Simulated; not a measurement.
# AlP (triplet): wB97M-V, B2PLYP over a scan of the distance Al1–P2, 6-31G

Aim: run AlP (triplet) with these functionals over a scan of the distance Al1–P2, and hold them against the top wave-function level at the same points.

Method: 6-31G, all electrons in the functionals, frozen cores in the correlation of double hybrids and RPA; program: unnamed code, Gaussian basis.

The runs, in order: wB97M-V, B2PLYP, at 1.746 Å; 2.002 Å; 2.208 Å; 2.433 Å; 2.640 Å; 3.060 Å; 3.568 Å; 4.176 Å; 4.903 Å; 6.090 Å; 7.623 Å.

19 further runs of the same task are left out: 1 for a known fault of the program, 11 that didn't finish, 7 set aside as unsound or not needed.

### 1 The system

The geometry derives from a PBE0/def2-TZVP stationary point (not a proven minimum). One bond is set to the value named and the two fragments are kept rigid.

2 atoms, charge 0, spin multiplicity 3.

Atoms are counted from 1 here; the program's logs count them from 0.

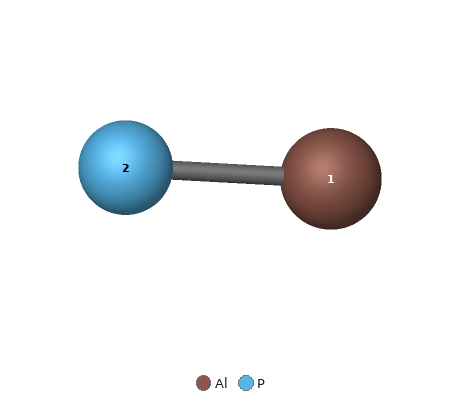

The structure; aluminium brown, phosphorus blue; atoms are numbered from 1 in the order of the file.

As a file:

```xyz
2

Al    0.0000    0.0000    0.0000
P     0.0000    0.0000    2.2080
```

No dispersion term is added; wB97M-V holds VV10 nonlocal correlation.

The geometry shown and the zero of energy belong to the point 2.208 Å. The yardstick, FCI, and other wave-function levels (R restricted, U unrestricted, valence and pair active spaces) come from earlier runs.

### 2 wB97M-V, 1.746 Å

Input file in.yaml:

```yaml
crystal:
  periodic: [false, false, false]
  atoms:
    - {symbol: Al, position_ang: [0.000000, 0.000000, 0.000000]}
    - {symbol: P, position_ang: [0.000000, 0.000000, 1.746000]}
basis:
  gaussian: {orbitals: 6-31G}
magnetization: {spin_polarized: true, initial_magnetization: 2}
hamiltonian: {xc: {name: wB97M-V}}
output: {orbitals: {seedname: orbitals}}
```

Launch:

```
$ dft run in.yaml --threads 1 --pin off --events-out ev --progress --plain --max-ram 2393MiB
```

Standard output, shortened:

```text
Functional definition: wB97M-V
  name "wB97M-V"
  cite "Mardirossian & Head-Gordon, J. Chem. Phys. 144, 214110 (2016) doi:10.1063/1.4952647"
  cite "Becke, J. Chem. Phys. 107, 8554 (1997) doi:10.1063/1.475007"
  cite "Vydrov & Van Voorhis, J. Chem. Phys. 133, 244103 (2010) doi:10.1063/1.3521275"
  # Of w^i u^j: cxij and so on, Table III.
[...]
  gx(w, u) = 1 - cx + cx01*u + cx10*w
  gss(w, u) = css00 + css04*u^4 + css10*w + css20*w^2 + css43*w^4*u^3
  gos(w, u) = cos00 + cos10*w + (cos20 + cos21*u)*w^2 + (cos60 + cos61*u)*w^6
[...]
      + integral(e_c_pw_mod_opposite_spin*gos(b97_w_opposite, b97_u_opposite)) + vv10(b, c)
280 factors; integrals over basis functions are off by at most 1.0e-4 eV
123 factors; integrals over basis functions are off by at most 4.1e-6 eV
[...]
mean field -15877.32220749 eV, -583.4808290896 hartree, gradient 7.5e-5 eV, S^2 2.002552; 1 other end points of the search recorded, 0 dependent functions left out
reference -15877.32223779 eV, -583.4808302031 hartree; 15, 13 occupied and 11, 13 virtual orbitals, 280 factors
Total energy: -15877.32223779 eV, -583.4808302031 hartree
```

It took 3.9 s on 1 thread of Arm Neoverse V1, shared host.

From the report: ⟨S²⟩ of the determinant 2.003 (pure triplet: 2.00).

### 3 wB97M-V, 2.002 Å

Input file in.yaml:

```yaml
crystal:
  periodic: [false, false, false]
  atoms:
    - {symbol: Al, position_ang: [0.000000, 0.000000, 0.000000]}
    - {symbol: P, position_ang: [0.000000, 0.000000, 2.002000]}
basis:
  gaussian: {orbitals: 6-31G}
magnetization: {spin_polarized: true, initial_magnetization: 2}
hamiltonian: {xc: {name: wB97M-V}}
output: {forces: true, orbitals: {seedname: orbitals}}
```

The command is unchanged.

Standard output, shortened:

```text
Functional definition: wB97M-V
  name "wB97M-V"
  cite "Mardirossian & Head-Gordon, J. Chem. Phys. 144, 214110 (2016) doi:10.1063/1.4952647"
  cite "Becke, J. Chem. Phys. 107, 8554 (1997) doi:10.1063/1.475007"
  cite "Vydrov & Van Voorhis, J. Chem. Phys. 133, 244103 (2010) doi:10.1063/1.3521275"
  # Of w^i u^j: cxij and so on, Table III.
[...]
  gx(w, u) = 1 - cx + cx01*u + cx10*w
  gss(w, u) = css00 + css04*u^4 + css10*w + css20*w^2 + css43*w^4*u^3
  gos(w, u) = cos00 + cos10*w + (cos20 + cos21*u)*w^2 + (cos60 + cos61*u)*w^6
[...]
      + integral(e_c_pw_mod_opposite_spin*gos(b97_w_opposite, b97_u_opposite)) + vv10(b, c)
278 factors; integrals over basis functions are off by at most 1.1e-4 eV
123 factors; integrals over basis functions are off by at most 5.3e-6 eV
[...]
mean field -15880.13823762 eV, -583.5843162881 hartree, gradient 3.4e-5 eV, S^2 2.004957; 1 other end points of the search recorded, 0 dependent functions left out
[...]
reference -15880.13826836 eV, -583.5843174179 hartree; 15, 13 occupied and 11, 13 virtual orbitals, 278 factors
Total energy: -15880.13826836 eV, -583.5843174179 hartree
Atom 0 at     0.000000     0.000000     0.000000 Å, force    -0.000000     0.000000    -5.518485 eV/Å
Atom 1 at     0.000000     0.000000     2.002000 Å, force    -0.000000    -0.000000     5.518485 eV/Å
Dipole moment:    -0.000000     0.000000    -0.530202 e Å
```

Run time: 4.8 s. Hardware: 1 thread of Arm Neoverse V1, shared host.

From the report: ⟨S²⟩ of the determinant 2.005 (pure triplet: 2.00).

### 4 wB97M-V, 2.208 Å

in.yaml, as its differences from that of step 3:

```diff
@@ -4,3 +4,3 @@
     - {symbol: Al, position_ang: [0.000000, 0.000000, 0.000000]}
-    - {symbol: P, position_ang: [0.000000, 0.000000, 2.002000]}
+    - {symbol: P, position_ang: [0.000000, 0.000000, 2.208000]}
 basis:
```

Launched as before.

Standard output, shortened:

```text
Functional definition: wB97M-V
  name "wB97M-V"
  cite "Mardirossian & Head-Gordon, J. Chem. Phys. 144, 214110 (2016) doi:10.1063/1.4952647"
  cite "Becke, J. Chem. Phys. 107, 8554 (1997) doi:10.1063/1.475007"
  cite "Vydrov & Van Voorhis, J. Chem. Phys. 133, 244103 (2010) doi:10.1063/1.3521275"
  # Of w^i u^j: cxij and so on, Table III.
[...]
  gx(w, u) = 1 - cx + cx01*u + cx10*w
  gss(w, u) = css00 + css04*u^4 + css10*w + css20*w^2 + css43*w^4*u^3
  gos(w, u) = cos00 + cos10*w + (cos20 + cos21*u)*w^2 + (cos60 + cos61*u)*w^6
[...]
      + integral(e_c_pw_mod_opposite_spin*gos(b97_w_opposite, b97_u_opposite)) + vv10(b, c)
278 factors; integrals over basis functions are off by at most 1.1e-4 eV
123 factors; integrals over basis functions are off by at most 5.4e-6 eV
[...]
mean field -15880.76760103 eV, -583.6074449668 hartree, gradient 1.0e-5 eV, S^2 2.009652; 1 other end points of the search recorded, 0 dependent functions left out
[...]
reference -15880.76763211 eV, -583.6074461091 hartree; 15, 13 occupied and 11, 13 virtual orbitals, 278 factors
Total energy: -15880.76763211 eV, -583.6074461091 hartree
Atom 0 at     0.000000     0.000000     0.000000 Å, force     0.000000     0.000000    -1.178676 eV/Å
Atom 1 at     0.000000     0.000000     2.208000 Å, force    -0.000000     0.000000     1.178676 eV/Å
Dipole moment:     0.000000    -0.000000    -0.587836 e Å
```

Wall time 4.9 s (1 thread of Arm Neoverse V1, shared host).

From the report: ⟨S²⟩ of the determinant 2.010 (pure triplet: 2.00).

### 5 wB97M-V, 2.433 Å

Input file in.yaml:

```yaml
crystal:
  periodic: [false, false, false]
  atoms:
    - {symbol: Al, position_ang: [0.000000, 0.000000, 0.000000]}
    - {symbol: P, position_ang: [0.000000, 0.000000, 2.433000]}
basis:
  gaussian: {orbitals: 6-31G}
magnetization: {spin_polarized: true, initial_magnetization: 2}
hamiltonian: {xc: {name: wB97M-V}}
output: {orbitals: {seedname: orbitals}}
```

The command is unchanged.

Standard output, shortened:

```text
Functional definition: wB97M-V
  name "wB97M-V"
  cite "Mardirossian & Head-Gordon, J. Chem. Phys. 144, 214110 (2016) doi:10.1063/1.4952647"
  cite "Becke, J. Chem. Phys. 107, 8554 (1997) doi:10.1063/1.475007"
  cite "Vydrov & Van Voorhis, J. Chem. Phys. 133, 244103 (2010) doi:10.1063/1.3521275"
  # Of w^i u^j: cxij and so on, Table III.
[...]
  gx(w, u) = 1 - cx + cx01*u + cx10*w
  gss(w, u) = css00 + css04*u^4 + css10*w + css20*w^2 + css43*w^4*u^3
  gos(w, u) = cos00 + cos10*w + (cos20 + cos21*u)*w^2 + (cos60 + cos61*u)*w^6
[...]
      + integral(e_c_pw_mod_opposite_spin*gos(b97_w_opposite, b97_u_opposite)) + vv10(b, c)
278 factors; integrals over basis functions are off by at most 1.1e-4 eV
123 factors; integrals over basis functions are off by at most 5.8e-6 eV
[...]
mean field -15881.00308625 eV, -583.6160988891 hartree, gradient 3.1e-6 eV, S^2 2.003298; 2 other end points of the search recorded, 0 dependent functions left out
reference -15881.00311730 eV, -583.6161000302 hartree; 15, 13 occupied and 11, 13 virtual orbitals, 278 factors
Total energy: -15881.00311730 eV, -583.6161000302 hartree
```

It took 8.5 s on 1 thread of Arm Neoverse V1, shared host.

From the report: ⟨S²⟩ of the determinant 2.003 (pure triplet: 2.00).

From 2.208 Å: -5.4 kcal/mol.

### 6 wB97M-V, 2.640 Å

in.yaml, as its differences from that of step 5:

```diff
@@ -4,3 +4,3 @@
     - {symbol: Al, position_ang: [0.000000, 0.000000, 0.000000]}
-    - {symbol: P, position_ang: [0.000000, 0.000000, 2.433000]}
+    - {symbol: P, position_ang: [0.000000, 0.000000, 2.640000]}
 basis:
```

Same command.

Standard output, shortened:

```text
Functional definition: wB97M-V
  name "wB97M-V"
  cite "Mardirossian & Head-Gordon, J. Chem. Phys. 144, 214110 (2016) doi:10.1063/1.4952647"
  cite "Becke, J. Chem. Phys. 107, 8554 (1997) doi:10.1063/1.475007"
  cite "Vydrov & Van Voorhis, J. Chem. Phys. 133, 244103 (2010) doi:10.1063/1.3521275"
  # Of w^i u^j: cxij and so on, Table III.
[...]
  gx(w, u) = 1 - cx + cx01*u + cx10*w
  gss(w, u) = css00 + css04*u^4 + css10*w + css20*w^2 + css43*w^4*u^3
  gos(w, u) = cos00 + cos10*w + (cos20 + cos21*u)*w^2 + (cos60 + cos61*u)*w^6
[...]
      + integral(e_c_pw_mod_opposite_spin*gos(b97_w_opposite, b97_u_opposite)) + vv10(b, c)
278 factors; integrals over basis functions are off by at most 1.1e-4 eV
123 factors; integrals over basis functions are off by at most 6.0e-6 eV
[...]
mean field -15880.99483094 eV, -583.6157955122 hartree, gradient 2.3e-5 eV, S^2 2.006156; 2 other end points of the search recorded, 0 dependent functions left out
reference -15880.99486263 eV, -583.6157966767 hartree; 15, 13 occupied and 11, 13 virtual orbitals, 278 factors
Total energy: -15880.99486263 eV, -583.6157966767 hartree
```

It took 8.5 s on 1 thread of Arm Neoverse V1, shared host.

From the report: ⟨S²⟩ of the determinant 2.006 (pure triplet: 2.00).

From 2.208 Å: -5.2 kcal/mol.

### 7 wB97M-V, 3.060 Å

Input file in.yaml:

```yaml
crystal:
  periodic: [false, false, false]
  atoms:
    - {symbol: Al, position_ang: [0.000000, 0.000000, 0.000000]}
    - {symbol: P, position_ang: [0.000000, 0.000000, 3.060000]}
basis:
  gaussian: {orbitals: 6-31G}
magnetization: {spin_polarized: true, initial_magnetization: 2}
hamiltonian: {xc: {name: wB97M-V}}
output: {forces: true, orbitals: {seedname: orbitals}}
```

The command is unchanged.

Standard output, shortened:

```text
Functional definition: wB97M-V
  name "wB97M-V"
  cite "Mardirossian & Head-Gordon, J. Chem. Phys. 144, 214110 (2016) doi:10.1063/1.4952647"
  cite "Becke, J. Chem. Phys. 107, 8554 (1997) doi:10.1063/1.475007"
  cite "Vydrov & Van Voorhis, J. Chem. Phys. 133, 244103 (2010) doi:10.1063/1.3521275"
  # Of w^i u^j: cxij and so on, Table III.
[...]
  gx(w, u) = 1 - cx + cx01*u + cx10*w
  gss(w, u) = css00 + css04*u^4 + css10*w + css20*w^2 + css43*w^4*u^3
  gos(w, u) = cos00 + cos10*w + (cos20 + cos21*u)*w^2 + (cos60 + cos61*u)*w^6
[...]
      + integral(e_c_pw_mod_opposite_spin*gos(b97_w_opposite, b97_u_opposite)) + vv10(b, c)
278 factors; integrals over basis functions are off by at most 1.2e-4 eV
123 factors; integrals over basis functions are off by at most 6.8e-6 eV
[...]
mean field -15880.53553292 eV, -583.5989166210 hartree, gradient 2.6e-5 eV, S^2 2.029239; 2 other end points of the search recorded, 0 dependent functions left out
[...]
reference -15880.53556599 eV, -583.5989178365 hartree; 15, 13 occupied and 11, 13 virtual orbitals, 278 factors
Total energy: -15880.53556599 eV, -583.5989178365 hartree
Atom 0 at     0.000000     0.000000     0.000000 Å, force     0.000000     0.000000     1.366397 eV/Å
Atom 1 at     0.000000     0.000000     3.060000 Å, force    -0.000000     0.000000    -1.366397 eV/Å
Dipole moment:     0.000000    -0.000000    -0.897176 e Å
```

Wall time 8 s (1 thread of Arm Neoverse V1, shared host).

From the report: ⟨S²⟩ of the determinant 2.029 (pure triplet: 2.00).

From 2.208 Å: +5.4 kcal/mol.

### 8 wB97M-V, 3.568 Å

Input file in.yaml:

```yaml
crystal:
  periodic: [false, false, false]
  atoms:
    - {symbol: Al, position_ang: [0.000000, 0.000000, 0.000000]}
    - {symbol: P, position_ang: [0.000000, 0.000000, 3.568000]}
basis:
  gaussian: {orbitals: 6-31G}
magnetization: {spin_polarized: true, initial_magnetization: 2}
hamiltonian: {xc: {name: wB97M-V}}
output: {orbitals: {seedname: orbitals}}
```

Same command.

Standard output, shortened:

```text
Functional definition: wB97M-V
  name "wB97M-V"
  cite "Mardirossian & Head-Gordon, J. Chem. Phys. 144, 214110 (2016) doi:10.1063/1.4952647"
  cite "Becke, J. Chem. Phys. 107, 8554 (1997) doi:10.1063/1.475007"
  cite "Vydrov & Van Voorhis, J. Chem. Phys. 133, 244103 (2010) doi:10.1063/1.3521275"
  # Of w^i u^j: cxij and so on, Table III.
[...]
  gx(w, u) = 1 - cx + cx01*u + cx10*w
  gss(w, u) = css00 + css04*u^4 + css10*w + css20*w^2 + css43*w^4*u^3
  gos(w, u) = cos00 + cos10*w + (cos20 + cos21*u)*w^2 + (cos60 + cos61*u)*w^6
[...]
      + integral(e_c_pw_mod_opposite_spin*gos(b97_w_opposite, b97_u_opposite)) + vv10(b, c)
278 factors; integrals over basis functions are off by at most 1.3e-4 eV
123 factors; integrals over basis functions are off by at most 5.1e-6 eV
[...]
mean field -15879.87379662 eV, -583.5745982607 hartree, gradient 3.0e-5 eV, S^2 2.272027; 5 other end points of the search recorded, 0 dependent functions left out
reference -15879.87383088 eV, -583.5745995196 hartree; 15, 13 occupied and 11, 13 virtual orbitals, 278 factors
Total energy: -15879.87383088 eV, -583.5745995196 hartree
```

Run time: 6.5 s. Hardware: 1 thread of Arm Neoverse V1, shared host.

From the report: ⟨S²⟩ of the determinant 2.272 (pure triplet: 2.00).

From 2.208 Å: +20.6 kcal/mol.

### 9 wB97M-V, 4.176 Å

Input file in.yaml:

```yaml
crystal:
  periodic: [false, false, false]
  atoms:
    - {symbol: Al, position_ang: [0.000000, 0.000000, 0.000000]}
    - {symbol: P, position_ang: [0.000000, 0.000000, 4.176000]}
basis:
  gaussian: {orbitals: 6-31G}
magnetization: {spin_polarized: true, initial_magnetization: 2}
hamiltonian: {xc: {name: wB97M-V}}
output: {forces: true, orbitals: {seedname: orbitals}}
```

The command is unchanged.

Standard output, shortened:

```text
Functional definition: wB97M-V
  name "wB97M-V"
  cite "Mardirossian & Head-Gordon, J. Chem. Phys. 144, 214110 (2016) doi:10.1063/1.4952647"
  cite "Becke, J. Chem. Phys. 107, 8554 (1997) doi:10.1063/1.475007"
  cite "Vydrov & Van Voorhis, J. Chem. Phys. 133, 244103 (2010) doi:10.1063/1.3521275"
  # Of w^i u^j: cxij and so on, Table III.
[...]
  gx(w, u) = 1 - cx + cx01*u + cx10*w
  gss(w, u) = css00 + css04*u^4 + css10*w + css20*w^2 + css43*w^4*u^3
  gos(w, u) = cos00 + cos10*w + (cos20 + cos21*u)*w^2 + (cos60 + cos61*u)*w^6
[...]
      + integral(e_c_pw_mod_opposite_spin*gos(b97_w_opposite, b97_u_opposite)) + vv10(b, c)
278 factors; integrals over basis functions are off by at most 1.3e-4 eV
123 factors; integrals over basis functions are off by at most 4.4e-6 eV
[...]
mean field -15879.43771793 eV, -583.5585726644 hartree, gradient 5.8e-6 eV, S^2 2.717965; 3 other end points of the search recorded, 0 dependent functions left out
[...]
reference -15879.43775284 eV, -583.5585739474 hartree; 15, 13 occupied and 11, 13 virtual orbitals, 278 factors
Total energy: -15879.43775284 eV, -583.5585739474 hartree
Atom 0 at     0.000000     0.000000     0.000000 Å, force     0.000000     0.000000     0.447702 eV/Å
Atom 1 at     0.000000     0.000000     4.176000 Å, force    -0.000000    -0.000000    -0.447702 eV/Å
Dipole moment:     0.000000     0.000000    -0.586063 e Å
```

Wall time 6.5 s (1 thread of Arm Neoverse V1, shared host).

From the report: ⟨S²⟩ of the determinant 2.718 (pure triplet: 2.00). The determinant is far from a pure spin state, so its energy mixes those of several spin states (harmless only where they are near-degenerate, as at dissociation).

From 2.208 Å: +30.7 kcal/mol.

### 10 wB97M-V, 4.903 Å

in.yaml, as its differences from that of step 9:

```diff
@@ -4,3 +4,3 @@
     - {symbol: Al, position_ang: [0.000000, 0.000000, 0.000000]}
-    - {symbol: P, position_ang: [0.000000, 0.000000, 4.176000]}
+    - {symbol: P, position_ang: [0.000000, 0.000000, 4.903000]}
 basis:
```

Same command.

Standard output, shortened:

```text
Functional definition: wB97M-V
  name "wB97M-V"
  cite "Mardirossian & Head-Gordon, J. Chem. Phys. 144, 214110 (2016) doi:10.1063/1.4952647"
  cite "Becke, J. Chem. Phys. 107, 8554 (1997) doi:10.1063/1.475007"
  cite "Vydrov & Van Voorhis, J. Chem. Phys. 133, 244103 (2010) doi:10.1063/1.3521275"
  # Of w^i u^j: cxij and so on, Table III.
[...]
  gx(w, u) = 1 - cx + cx01*u + cx10*w
  gss(w, u) = css00 + css04*u^4 + css10*w + css20*w^2 + css43*w^4*u^3
  gos(w, u) = cos00 + cos10*w + (cos20 + cos21*u)*w^2 + (cos60 + cos61*u)*w^6
[...]
      + integral(e_c_pw_mod_opposite_spin*gos(b97_w_opposite, b97_u_opposite)) + vv10(b, c)
278 factors; integrals over basis functions are off by at most 2.5e-4 eV
123 factors; integrals over basis functions are off by at most 4.9e-6 eV
[...]
mean field -15879.23357312 eV, -583.5510704809 hartree, gradient 2.8e-8 eV, S^2 2.921410; 2 other end points of the search recorded, 0 dependent functions left out
[...]
reference -15879.23360970 eV, -583.5510718253 hartree; 15, 13 occupied and 11, 13 virtual orbitals, 278 factors
Total energy: -15879.23360970 eV, -583.5510718253 hartree
Atom 0 at     0.000000     0.000000     0.000000 Å, force    -0.000000    -0.000000     0.159058 eV/Å
Atom 1 at     0.000000     0.000000     4.903000 Å, force     0.000000    -0.000000    -0.159058 eV/Å
Dipole moment:    -0.000000    -0.000000    -0.237599 e Å
```

It took 13 s on 1 thread of Arm Neoverse V1, shared host.

From the report: ⟨S²⟩ of the determinant 2.921 (pure triplet: 2.00). The determinant is far from a pure spin state, so its energy mixes those of several spin states (harmless only where they are near-degenerate, as at dissociation).

From 2.208 Å: +35.4 kcal/mol.

### 11 wB97M-V, 6.090 Å

in.yaml, as its differences from that of step 10:

```diff
@@ -4,3 +4,3 @@
     - {symbol: Al, position_ang: [0.000000, 0.000000, 0.000000]}
-    - {symbol: P, position_ang: [0.000000, 0.000000, 4.903000]}
+    - {symbol: P, position_ang: [0.000000, 0.000000, 6.090000]}
 basis:
```

Launched as before.

Standard output, shortened:

```text
Functional definition: wB97M-V
  name "wB97M-V"
  cite "Mardirossian & Head-Gordon, J. Chem. Phys. 144, 214110 (2016) doi:10.1063/1.4952647"
  cite "Becke, J. Chem. Phys. 107, 8554 (1997) doi:10.1063/1.475007"
  cite "Vydrov & Van Voorhis, J. Chem. Phys. 133, 244103 (2010) doi:10.1063/1.3521275"
  # Of w^i u^j: cxij and so on, Table III.
[...]
  gx(w, u) = 1 - cx + cx01*u + cx10*w
  gss(w, u) = css00 + css04*u^4 + css10*w + css20*w^2 + css43*w^4*u^3
  gos(w, u) = cos00 + cos10*w + (cos20 + cos21*u)*w^2 + (cos60 + cos61*u)*w^6
[...]
      + integral(e_c_pw_mod_opposite_spin*gos(b97_w_opposite, b97_u_opposite)) + vv10(b, c)
278 factors; integrals over basis functions are off by at most 3.4e-4 eV
123 factors; integrals over basis functions are off by at most 5.7e-6 eV
[...]
mean field -15879.15266199 eV, -583.5480970520 hartree, gradient 2.8e-9 eV, S^2 2.994351; 1 other end points of the search recorded, 0 dependent functions left out
[...]
reference -15879.15270093 eV, -583.5480984828 hartree; 15, 13 occupied and 11, 13 virtual orbitals, 278 factors
Total energy: -15879.15270093 eV, -583.5480984828 hartree
Atom 0 at     0.000000     0.000000     0.000000 Å, force    -0.000000     0.000000     0.019780 eV/Å
Atom 1 at     0.000000     0.000000     6.090000 Å, force     0.000000     0.000000    -0.019780 eV/Å
Dipole moment:     0.000000     0.000000    -0.029929 e Å
```

It took 18 s on 1 thread of Arm Neoverse V1, shared host.

From the report: ⟨S²⟩ of the determinant 2.994 (pure triplet: 2.00). The determinant is far from a pure spin state, so its energy mixes those of several spin states (harmless only where they are near-degenerate, as at dissociation).

From 2.208 Å: +37.2 kcal/mol.

### 12 wB97M-V, 7.623 Å

Input file in.yaml:

```yaml
crystal:
  periodic: [false, false, false]
  atoms:
    - {symbol: Al, position_ang: [0.000000, 0.000000, 0.000000]}
    - {symbol: P, position_ang: [0.000000, 0.000000, 7.623000]}
basis:
  gaussian: {orbitals: 6-31G}
magnetization: {spin_polarized: true, initial_magnetization: 2}
hamiltonian: {xc: {name: wB97M-V}}
output: {orbitals: {seedname: orbitals}}
```

The command is unchanged.

Standard output, shortened:

```text
Functional definition: wB97M-V
  name "wB97M-V"
  cite "Mardirossian & Head-Gordon, J. Chem. Phys. 144, 214110 (2016) doi:10.1063/1.4952647"
  cite "Becke, J. Chem. Phys. 107, 8554 (1997) doi:10.1063/1.475007"
  cite "Vydrov & Van Voorhis, J. Chem. Phys. 133, 244103 (2010) doi:10.1063/1.3521275"
  # Of w^i u^j: cxij and so on, Table III.
[...]
  gx(w, u) = 1 - cx + cx01*u + cx10*w
  gss(w, u) = css00 + css04*u^4 + css10*w + css20*w^2 + css43*w^4*u^3
  gos(w, u) = cos00 + cos10*w + (cos20 + cos21*u)*w^2 + (cos60 + cos61*u)*w^6
[...]
      + integral(e_c_pw_mod_opposite_spin*gos(b97_w_opposite, b97_u_opposite)) + vv10(b, c)
278 factors; integrals over basis functions are off by at most 1.8e-4 eV
123 factors; integrals over basis functions are off by at most 6.3e-6 eV
[...]
mean field -15879.14041894 eV, -583.5476471280 hartree, gradient 3.1e-6 eV, S^2 2.999932; 4 other end points of the search recorded, 0 dependent functions left out
reference -15879.14046341 eV, -583.5476487623 hartree; 15, 13 occupied and 11, 13 virtual orbitals, 278 factors
Total energy: -15879.14046341 eV, -583.5476487623 hartree
```

Run time: 75 s. Hardware: 1 thread of Arm Neoverse V1, shared host.

From the report: ⟨S²⟩ of the determinant 3.000 (pure triplet: 2.00). The determinant is far from a pure spin state, so its energy mixes those of several spin states (harmless only where they are near-degenerate, as at dissociation).

From 2.208 Å: +37.5 kcal/mol.

(Part 1 of 2 ends here.)
